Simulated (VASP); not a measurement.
# Where the states of Sn₄Pd lie

Sn₄Pd in the orthorhombic space group Ccce, with a = 6.342 Å, b = 11.403 Å and c = 6.353 Å. Calculated in VASP with the LDA functional (6 × 6 × 5 k-points). The cell was relaxed with LDA. Zero is the Fermi level.

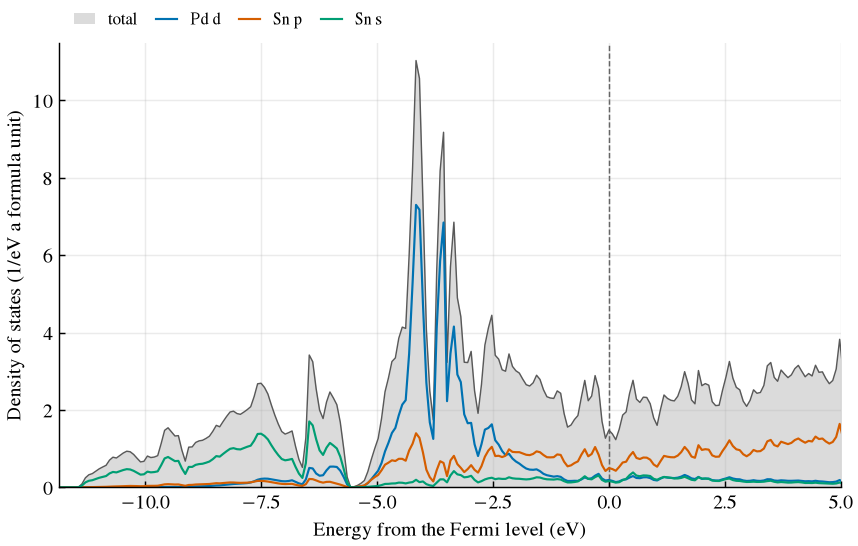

At the Fermi level there are 1.5 states per eV and formula unit. From about −5.4 eV up to zero the filled states follow one another without a break and hold 18 electrons a formula unit; taken together they are mainly Pd d (about 45 %). The uppermost eV alone is mainly Sn p (about 35 %). The next group, from −11.4 to −5.6 eV, holds 8 electrons: mainly Sn s (about 50 %). The run's other 40 electrons a formula unit lie deeper. The curves by orbital and the shares of the total count only what lies inside spheres round the atoms; the rest lies between them. The run leaves out spin–orbit coupling, which for Sn splits and shifts bands noticeably. Sn₄Pd is reported in other crystal structures too.

Run time: 3 min on 8 MPI ranks of Intel Xeon Platinum 8488C (Sapphire Rapids), shared host (VASP, SCF and DOS, LDA, Sn4Pd, 10 atoms, k-mesh 6×6×5, cutoff 400 eV).
